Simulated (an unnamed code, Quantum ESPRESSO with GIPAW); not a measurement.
# GIPAW on a substituted supercell, La3YF12

The structure was built from a prototype and need not be the compound's stable phase.

Wanted: shieldings and quadrupolar couplings for each kind of site. The system is La3YF12, made from LaF3: 1 of 4 La replaced by Y at random.

### Step 1. Relaxation by DFT

Shieldings move by ppm for hundredths of an ångström, so the atoms must first be relaxed by DFT. Cell and atoms are free.

This step: DFT, PBE, plane-wave PAW, default files, scalar-relativistic, relaxation (unnamed code).

Input file input.yaml:

```yaml
crystal:
  lattice:
    - [0.0, 5.305775, 4.640562]
    - [4.177646, 0.0, 4.640562]
    - [4.177646, 5.305775, 0.0]
  atoms:
    - { symbol: La, position: [0.389745, 0.886286, 0.112128] }
    - { symbol: La, position: [0.88998, 0.381759, 0.613504] }
    - { symbol: La, position: [0.614705, 0.1111, 0.380226] }
    - { symbol: "Y", position: [0.11295, 0.602886, 0.89322] }
    - { symbol: F, position: [0.305696, 0.301074, 0.19386] }
    - { symbol: F, position: [0.813168, 0.807794, 0.687132] }
    - { symbol: F, position: [0.183725, 0.197538, 0.814969] }
    - { symbol: F, position: [0.69115, 0.69543, 0.303651] }
    - { symbol: F, position: [0.215506, 0.966185, 0.528934] }
    - { symbol: F, position: [0.70119, 0.471237, 0.041838] }
    - { symbol: F, position: [0.967532, 0.204083, 0.274457] }
    - { symbol: F, position: [0.457534, 0.718083, 0.780606] }
    - { symbol: F, position: [0.776926, 0.047937, 0.962562] }
    - { symbol: F, position: [0.291482, 0.535151, 0.463325] }
    - { symbol: F, position: [0.536382, 0.282982, 0.719079] }
    - { symbol: F, position: [0.049436, 0.776124, 0.214307] }
kpoints:
  mp_grid: { grid: [2, 2, 2] }
scf:
  occupations: { method: fermi_dirac, width: 0.05 }
hamiltonian:
  xc: pbe
output:
  forces: true
  stress: true
relax:
  f_tol: 0.03
  max_steps: 100
  escape_saddle: false
  cell: { stress_tol: 0.3, fix: [] }
```

Launch:

```console
> dft run input.yaml --threads 4 --pin off --max-ram 8192MiB --backend cpu --events-out ev --progress --plain --runs-dir out
```

Numbers of over 12 decimals in the logs are rounded to 6 here.

Log:

```text
Engine: dft, aarch64-unknown-linux-gnu
Pseudopotentials: kind: paw
Pseudopotential: La, paw, valence charge 11, recommended cutoff 420 eV (normal), La.paw
Pseudopotential: Y, paw, valence charge 11, recommended cutoff 420 eV (normal), Y.paw
Pseudopotential: F, paw, valence charge 7, recommended cutoff 420 eV (normal), F.paw
Functional definition: PBE
  parameter kappa = 0.804
  parameter beta = 0.066725
  exchange = pbe_x(kappa = kappa, mu = beta*pi^2/3)
  correlation = pbe_c(beta = beta)
Crystal: 16 atoms, lattice volume = 205.722 Å³
Basis set: ecut = 420 eV, 4031 PW (Γ), exchange–correlation on 96×90×96 points (8 copies of the dense FFT grid, shifted against one another)
Bands: 80, of which v1, the nominal top of the filled ones, is band 64 counted from 1 (63 counted from 0)
Symmetry: 1 space group operations
Space group: P1 (ITA 1), of the structure as read, at distance tolerance 5.9e-5 Å
k-points: 8
Non-local potential: La, projectors of the file, l = 0: 3, l = 1: 2, l = 2: 2, l = 3: 3
Non-local potential: Y, projectors of the file, l = 0: 3, l = 1: 2, l = 2: 2, l = 3: 1
Non-local potential: F, projectors of the file, l = 0: 2, l = 1: 2, l = 2: 1
PAW form: soft (Blöchl's): semilocal exchange-correlation on the pseudo side does not see the compensation charge
PAW one-centre angular grid: La, 590 points (default); XC on 64 Gauss nodes
PAW one-centre angular grid: Y, 590 points (default); XC on 64 Gauss nodes
PAW one-centre angular grid: F, 110 points (default); XC on 64 Gauss nodes
Initial density: superposition of atomic densities (neutral atoms: chi_scale 0, normalization atom), corrected by the library's trained network
Initial wavefunctions: pseudopotential atomic-orbital guess
Functional: x = pbe(κ = 0.804, μ = 0.219515), c = pbe(β = 0.066725)
SCF iter   1: F=—  HF=-32329.273308 eV  |F-HF|=—  |Δ(HF+E_count)|=         —  Δρ=1.95e-3  dr2=6.56e-3  ethr=1.77e-3  ⟨swp⟩=4.5  Hψ=2106  notcnv=0
preconditioner: auto → Resta (q_TF=auto, 2.521 Å⁻¹)  ε∞=5.3  [insulator: Δε(μ)=5.449 eV  Ē_g=13.604 eV  σ=0.050 eV  W_gap=1.00  n_scr=60 (ndim 8)  ℏωp=28.4 eV  f_vac=0.005  D(μ)=0.00/eV (n_scr^D=0)  ε∞_Penn≈5.3]
SCF iter   2: F=—  HF=-32329.275323 eV  |F-HF|=—  |Δ(HF+E_count)|=   2.01e-3  Δρ=1.05e-3  dr2=2.05e-3  ethr=5.13e-6  ⟨swp⟩=2.0  Hψ=1196  notcnv=0
SCF iter   3: F=—  HF=-32329.276532 eV  |F-HF|=—  |Δ(HF+E_count)|=   1.21e-3  Δρ=5.42e-4  dr2=4.96e-4  ethr=1.60e-6  ⟨swp⟩=2.2  Hψ=1100  notcnv=0
SCF iter   4: F=—  HF=-32329.276487 eV  |F-HF|=—  |Δ(HF+E_count)|=   4.52e-5  Δρ=1.17e-4  dr2=2.09e-5  ethr=3.87e-7  ⟨swp⟩=2.0  Hψ=1036  notcnv=0
SCF iter   5: F=—  HF=-32329.276711 eV  |F-HF|=—  |Δ(HF+E_count)|=   2.24e-4  Δρ=3.80e-5  dr2=2.26e-6  ethr=1.63e-8  ⟨swp⟩=2.0  Hψ=1014  notcnv=0
SCF iter   6: F=—  HF=-32329.276711 eV  |F-HF|=—  |Δ(HF+E_count)|=   1.71e-7  Δρ=2.41e-5  dr2=7.92e-7  ethr=1.77e-9  ⟨swp⟩=2.0  Hψ=1079  notcnv=0
SCF iter   7: F=-32329.276711 eV  HF=-32329.276711 eV  |F-HF|=4.30e-8  |Δ(HF+E_count)|=   7.55e-8  Δρ=5.76e-6  dr2=5.00e-8  ethr=7.81e-11  ⟨swp⟩=3.0  Hψ=2497  notcnv=0
SCF 1 converged in 7 iterations: F = -32329.276711 eV  dr2 = 5.00e-8
[... from here on, the SCF cycles and remarks between the steps are left out, and one step in 2 is shown ...]
relax step   1: F+E_penalty+E_count = -32329.27671094 eV  Δ(F+E_penalty+E_count) = +0.000e0 eV  max|allowed force component| = 8.743e-1 eV/Å  Δτ_max = 0.0000 Å  P = -2.302 GPa  Ω = 205.722 Å³  (7 SCF iters, dr2 threshold 1.00e-7 eV, accepted)
relax step   2: F+E_penalty+E_count = -32329.41091871 eV  Δ(F+E_penalty+E_count) = -1.342e-1 eV  max|allowed force component| = 6.852e-1 eV/Å  Δτ_max = 0.1938 Å  P = +2.836 GPa  Ω = 197.851 Å³  energy of the carried Pulay correction = +3.512e-2 eV  (7 SCF iters, dr2 threshold 1.60e-6 eV, accepted)
[...]
relax step  72: F+E_penalty+E_count = -32331.67112751 eV  Δ(F+E_penalty+E_count) = -3.860e-3 eV  max|allowed force component| = 6.357e-3 eV/Å  Δτ_max = 0.0245 Å  P = +0.039 GPa  Ω = 277.461 Å³  energy of the carried Pulay correction = -7.769e-4 eV  (7 SCF iters, dr2 threshold 2.87e-7 eV, accepted)
relax step  73: F+E_penalty+E_count = -32331.67327564 eV  Δ(F+E_penalty+E_count) = -2.148e-3 eV  max|allowed force component| = 6.431e-3 eV/Å  Δτ_max = 0.0000 Å  P = +0.049 GPa  Ω = 277.461 Å³  stress off target by 1.77e-1 GPa  SCF on the basis re-selected at this cell (its energy is not comparable with the rows above)  (4 SCF iters)
basis re-selected at this cell: Δ(F+E_penalty+E_count) = -2.148e-3 eV, ΔP = +0.010 GPa vs the last step (what re-selecting the basis moved, of the pressure what is left beyond the Pulay correction that the steps carried, after the strain that the cell walked since its last selection, with what the two solves' SCF thresholds leave and, on support functions, any second-order correction that the steps lacked; it is no m [...]
SCF converged after 4 iterations
Free energy (F): -32331.673276 eV
Harris-Foulkes:  -32331.673276 eV  (|F-HF|=4.06e-9)
Internal energy: -32331.673276 eV  (E = F + TS)
E sigma→0 (E₀):  -32331.673276 eV
Fermi energy:    5.556080 eV
--- Per-component energies (eV) ---
  E_band       = -826.143774
  E_kinetic    = 3356.147978
  E_local      = -9890.106901  (includes V_loc(G=0)·N_el)
  E_nonlocal   = 1217.150154
  E_hartree    = 3700.921318
  E_xc         = -1552.281800
  E_vxc        = -1872.552665  (∫ρ·V_xc dr)
  E_paw        = -21481.754594  (= ΣΔE_a)
  E_vpaw       = -1038.651433  (= ΣTr[D̂ρ^β])
  E_aug_tail   = 0.024783  (compensation charges beyond the density's cutoff)
  E_ewald      = -7681.774214
  E_smearing   = -0.000000  (= −TS)
  E_closure    = 0.000000  (closes the sum)
  Σ components = -32331.673276   (vs F -32331.673276, Δ=0.00e0)
--- Forces (eV/Å), atoms counted from 1 ---
  atom   1  La    -0.00112003     0.00480599     0.00578282
  atom   2  La    -0.00643118    -0.00291086     0.00166084
  atom   3  La     0.00270751    -0.00005748    -0.00373567
  atom   4  Y      0.00084063    -0.00082183    -0.00158701
  atom   5  F      0.00048620    -0.00092038     0.00281401
  atom   6  F      0.00349839    -0.00119728    -0.00460302
  atom   7  F     -0.00361843    -0.00120859     0.00322859
  atom   8  F     -0.00016545    -0.00033087     0.00040262
  atom   9  F      0.00064561     0.00253480     0.00030159
  atom  10  F     -0.00408344    -0.00264729    -0.00191900
  atom  11  F      0.00333283    -0.00437880    -0.00323861
  atom  12  F      0.00148932     0.00101480    -0.00144360
  atom  13  F      0.00163207     0.00005917    -0.00008911
  atom  14  F      0.00503314    -0.00038631     0.00059294
  atom  15  F      0.00053287     0.00030002     0.00050536
  atom  16  F     -0.00477815     0.00614938     0.00133248
  max |Σ_I F_I| component: 5.22e-6 eV/Å
--- Stress (GPa, compression-positive) ---
        0.026338       0.079292       0.068343
        0.079292       0.071160       0.042757
        0.068343       0.042757       0.049717
  P = ⅓ Tr σ = 0.0491 GPa (0.491 kbar)
--- Relaxed structure (63 steps of the walk, 56 accepted, 10 SCFs on fresh bases) ---
  F+E_penalty+E_count = -32331.67327564 eV   max|allowed force component| = 6.431e-3 eV/Å   (the final SCF, on the basis selected at the relaxed cell)
  cell:  # Å, volume = 277.4608 Å³
    - [1.787841, 6.652962, 6.857763]
    - [5.008042, 1.416747, 6.847425]
    - [5.020359, 6.653619, 1.608746]
  atoms:
    - { symbol: La, position: [0.320102, 0.871516, 0.094274] }
    - { symbol: La, position: [0.843196, 0.353650, 0.613218] }
    - { symbol: La, position: [0.622234, 0.125732, 0.343517] }
    - { symbol: Y, position: [0.086215, 0.645108, 0.816765] }
    - { symbol: F, position: [0.241455, 0.224759, 0.472318] }
    - { symbol: F, position: [0.710416, 0.778797, 0.941225] }
    - { symbol: F, position: [0.304380, 0.231269, 0.807883] }
    - { symbol: F, position: [0.966584, 0.508185, 0.202862] }
    - { symbol: F, position: [0.144385, 0.949548, 0.479495] }
    - { symbol: F, position: [0.669949, 0.424551, -0.011708] }
    - { symbol: F, position: [0.839321, 0.182455, 0.322890] }
    - { symbol: F, position: [0.614924, 0.784942, 0.641397] }
    - { symbol: F, position: [0.812091, 0.013885, 0.962308] }
    - { symbol: F, position: [0.270713, 0.567460, 0.455803] }
    - { symbol: F, position: [0.447744, 0.512736, 0.718760] }
    - { symbol: F, position: [0.103399, 0.811054, 0.122789] }
```

Elapsed: 2.8 min, on 4 threads of Arm Neoverse V2, shared host; peak memory 0.95 GiB; 11 min of CPU time.

The steps of the relaxation (22 of 73):

| step | energy less that of the first step (eV) | largest force component (eV/Å) | pressure (GPa) | volume (Å³) |
| --- | --- | --- | --- | --- |
| 1 | 0.0000 | 0.8743 | -2.30 | 205.72 |
| 4 | -0.6914 | 0.2279 | -0.45 | 207.74 |
| 8 | -0.8087 | 0.1497 | 0.48 | 211.33 |
| 11 | -0.8522 | 0.0962 | 0.23 | 213.69 |
| 15 | -0.9037 | 0.0257 | 0.11 | 219.00 |
| 18 | -1.2118 | 0.4441 | 0.55 | 230.48 |
| 22 | -1.4349 | 0.0199 | 0.31 | 232.23 |
| 25 | -1.4353 | 0.0281 | 0.05 | 234.35 |
| 28 | -1.4554 | 0.1240 | 0.04 | 239.28 |
| 32 | -1.5232 | 0.0560 | -0.14 | 246.83 |
| 35 | -1.5134 | 0.0326 | -0.04 | 249.28 |
| 39 | -1.7407 | 0.1575 | -0.10 | 259.90 |
| 42 | -1.7927 | 0.1945 | -0.48 | 263.13 |
| 46 | -1.8568 | 0.0101 | -0.01 | 259.88 |
| 49 | -2.0659 | 0.0476 | -0.02 | 266.77 |
| 52 | -2.1105 | 0.0543 | 0.15 | 269.62 |
| 56 | -2.0988 | 0.4612 | -0.38 | 273.05 |
| 59 | -2.1708 | 0.0327 | -0.12 | 270.86 |
| 63 | -2.2720 | 0.4222 | -0.02 | 275.86 |
| 66 | -2.3076 | 0.0117 | 0.00 | 275.04 |
| 70 | -2.3725 | 0.0057 | 0.00 | 277.22 |
| 73* | -2.3966 | 0.0064 | 0.05 | 277.46 |

Relaxation steps marked * repeat the geometry before them on a plane-wave basis chosen anew for their cell, so energy and pressure can jump there. Other such steps can lie between the rows shown. Relaxation steps 5, 9, 18, 33, 53, 56, 63 were tried and not accepted.

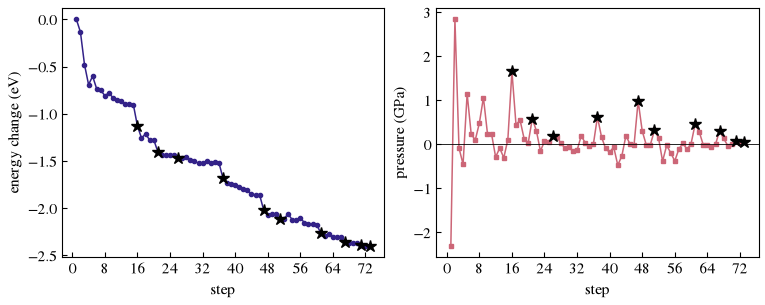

Energy and pressure along the relaxation. Stars mark steps on a basis chosen anew.

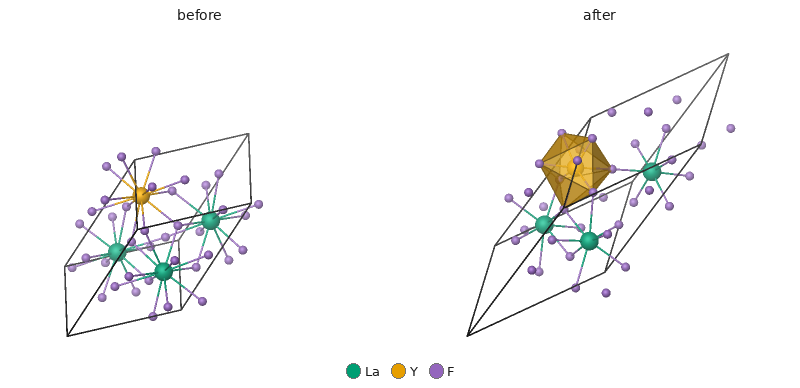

Before and after, at one scale. Bonds to atoms that aren't drawn are left out.

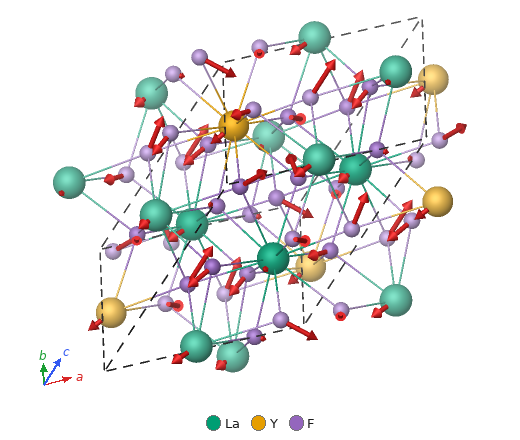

Displacements in the relaxation, scaled, measured against the changing cell; the longest in the cell stands for 1.68 Å. Some periodic images of atoms are drawn too.

| cell as run | before | after | change |
| --- | --- | --- | --- |
| a (Å) | 7.049 | 9.720 | +37.9 % |
| b (Å) | 6.244 | 8.601 | +37.7 % |
| c (Å) | 6.753 | 8.489 | +25.7 % |
| α (°) | 65.55 | 51.37 | -21.6 % |
| β (°) | 53.74 | 38.84 | -27.7 % |
| γ (°) | 60.71 | 38.60 | -36.4 % |
| volume (Å³/atom) | 12.86 | 17.34 | +34.9 % |

The atoms that moved most (Å, as changes of fractional coordinates times the final cell):

| atom | dx | dy | dz | length |
| --- | --- | --- | --- | --- |
| F5 | 0.901 | 1.317 | -0.515 | 1.677 |
| F6 | 0.947 | 0.966 | -0.494 | 1.440 |
| F15 | 0.991 | -0.266 | 0.965 | 1.408 |
| F8 | -0.951 | 0.897 | 0.445 | 1.381 |
| F7 | 0.349 | 0.803 | 1.047 | 1.365 |
| F12 | -0.083 | 0.216 | 1.313 | 1.333 |
| F9 | -0.459 | -0.826 | -0.681 | 1.165 |
| F11 | -0.094 | -0.561 | -0.949 | 1.107 |

The relaxed structure:

```cif
data_structure
_symmetry_space_group_name_H-M 'P 1'
_symmetry_Int_Tables_number 1
_cell_length_a 9.7205
_cell_length_b 8.6009
_cell_length_c 8.4890
_cell_angle_alpha 51.366
_cell_angle_beta 38.838
_cell_angle_gamma 38.601
_cell_volume 277.46
loop_
_atom_site_label
_atom_site_type_symbol
_atom_site_fract_x
_atom_site_fract_y
_atom_site_fract_z
_atom_site_occupancy
La1 La 0.32010 0.87152 0.09427 1
La2 La 0.84320 0.35365 0.61322 1
La3 La 0.62223 0.12573 0.34352 1
Y4 Y 0.08621 0.64511 0.81677 1
F5 F 0.24145 0.22476 0.47232 1
F6 F 0.71042 0.77880 0.94123 1
F7 F 0.30438 0.23127 0.80788 1
F8 F 0.96658 0.50819 0.20286 1
F9 F 0.14438 0.94955 0.47950 1
F10 F 0.66995 0.42455 0.98829 1
F11 F 0.83932 0.18245 0.32289 1
F12 F 0.61492 0.78494 0.64140 1
F13 F 0.81209 0.01389 0.96231 1
F14 F 0.27071 0.56746 0.45580 1
F15 F 0.44774 0.51274 0.71876 1
F16 F 0.10340 0.81105 0.12279 1
```

### Step 2. Field gradients

Quadrupolar couplings follow from the ground-state density, with its shape near the nuclei restored by PAW, so they come from a single point.

This step: DFT, PBE, plane waves, default PAW files, scalar-relativistic, field gradients, on the relaxed atoms.

Input file input.yaml:

```yaml
crystal:
  lattice:
    - [1.78784144, 6.65296221, 6.85776266]
    - [5.00804156, 1.41674727, 6.84742477]
    - [5.02035893, 6.65361885, 1.60874581]
  atoms:
    - { symbol: La, position: [0.32010164, 0.87151635, 0.09427374] }
    - { symbol: La, position: [0.84319556, 0.35365029, 0.61321772] }
    - { symbol: La, position: [0.62223423, 0.12573248, 0.34351707] }
    - { symbol: "Y", position: [0.08621469, 0.64510753, 0.81676535] }
    - { symbol: F, position: [0.24145476, 0.22475942, 0.47231775] }
    - { symbol: F, position: [0.71041647, 0.77879715, 0.94122529] }
    - { symbol: F, position: [0.30438048, 0.23126873, 0.80788345] }
    - { symbol: F, position: [0.96658435, 0.50818535, 0.20286236] }
    - { symbol: F, position: [0.14438499, 0.94954841, 0.47949517] }
    - { symbol: F, position: [0.6699491, 0.42455141, -0.01170789] }
    - { symbol: F, position: [0.83932075, 0.18245494, 0.32289038] }
    - { symbol: F, position: [0.61492362, 0.78494187, 0.64139731] }
    - { symbol: F, position: [0.81209072, 0.01388511, 0.96230793] }
    - { symbol: F, position: [0.27071285, 0.56746008, 0.45580311] }
    - { symbol: F, position: [0.44774415, 0.51273551, 0.71876047] }
    - { symbol: F, position: [0.10339865, 0.81105437, 0.12278879] }
kpoints:
  mp_grid: { grid: [3, 3, 3] }
scf:
  occupations: { method: fixed }
hamiltonian:
  xc: pbe
  pseudopotentials: { kind: paw, frozen_core: stored }
output:
  forces: true
  stress: true
  efg: { quadrupole_moments_barn: { La: 0.206 } }
```

Launch:

```console
> dft run input.yaml --threads 2 --pin off --max-ram 5120MiB --backend cpu --events-out ev --progress --plain --runs-dir out
```

Log:

```text
[... set-up, SCF cycles and energies left out ...]
--- PAW observables at the nuclei: V_zz in 10²¹ V/m², potentials from the cell's mean, atoms counted from 1 ---
  atom   1  La V_zz =   -10.881165   η = 0.2876   by run symmetry: allowed   C_q = -54.1997 MHz
            electrostatic potential = -9870.228996 V   contact ρ = none
  atom   2  La V_zz =    -6.109145   η = 0.6684   by run symmetry: allowed   C_q = -30.4300 MHz
            electrostatic potential = -9870.163162 V   contact ρ = none
  atom   3  La V_zz =   -10.373413   η = 0.8633   by run symmetry: allowed   C_q = -51.6706 MHz
            electrostatic potential = -9870.230655 V   contact ρ = none
  atom   4  Y  V_zz =    -4.886468   η = 0.9982   by run symmetry: allowed
            electrostatic potential = -5711.348881 V   contact ρ = none
  atom   5  F  V_zz =    +3.363682   η = 0.1846   by run symmetry: allowed
            electrostatic potential = -738.039432 V   contact ρ = none
  atom   6  F  V_zz =    +3.767560   η = 0.2042   by run symmetry: allowed
            electrostatic potential = -737.965286 V   contact ρ = none
  atom   7  F  V_zz =    -3.274871   η = 0.8952   by run symmetry: allowed
            electrostatic potential = -737.722791 V   contact ρ = none
  atom   8  F  V_zz =    +4.426058   η = 0.3029   by run symmetry: allowed
            electrostatic potential = -737.892206 V   contact ρ = none
  atom   9  F  V_zz =    -3.122355   η = 0.4972   by run symmetry: allowed
            electrostatic potential = -737.556982 V   contact ρ = none
  atom  10  F  V_zz =    -2.238196   η = 0.0532   by run symmetry: allowed
            electrostatic potential = -737.523162 V   contact ρ = none
  atom  11  F  V_zz =    +2.514716   η = 0.0671   by run symmetry: allowed
            electrostatic potential = -738.258078 V   contact ρ = none
  atom  12  F  V_zz =    -2.959220   η = 0.3111   by run symmetry: allowed
            electrostatic potential = -737.567628 V   contact ρ = none
  atom  13  F  V_zz =    -3.480210   η = 0.5780   by run symmetry: allowed
            electrostatic potential = -737.725785 V   contact ρ = none
  atom  14  F  V_zz =    -2.633888   η = 0.5625   by run symmetry: allowed
            electrostatic potential = -737.610238 V   contact ρ = none
  atom  15  F  V_zz =    +3.885101   η = 0.2226   by run symmetry: allowed
            electrostatic potential = -737.899152 V   contact ρ = none
  atom  16  F  V_zz =    +2.542570   η = 0.3031   by run symmetry: allowed
            electrostatic potential = -738.254802 V   contact ρ = none
```

Run time: 15 s. Hardware: 2 threads of Intel Xeon at 2.30GHz, shared host; peak memory 0.68 GiB; 25 s of CPU time.

The largest coupling is 54.2 MHz, on La1 (La[8]).

[end of part 1 of 2]

[Banner, clock, file and message-heading lines were taken out of the pw.x and gipaw.x logs.]

[Logs are printed without paths, hosts, clocks, repeated set-up lines and the standing remarks that a program may print on its own settings, such as how far it seeks lower states.]

[Hosts, paths, dates, database ids (printed as entryN), source tags and the programs' standing remarks are cut or masked in the printed files.]

[Where a shifted k mesh is named, it is that of the shielding runs; field gradients and relaxations by the unnamed code can have run on the unshifted mesh.]

[This study's Quantum ESPRESSO runs used a patched development version (8.0dev).]
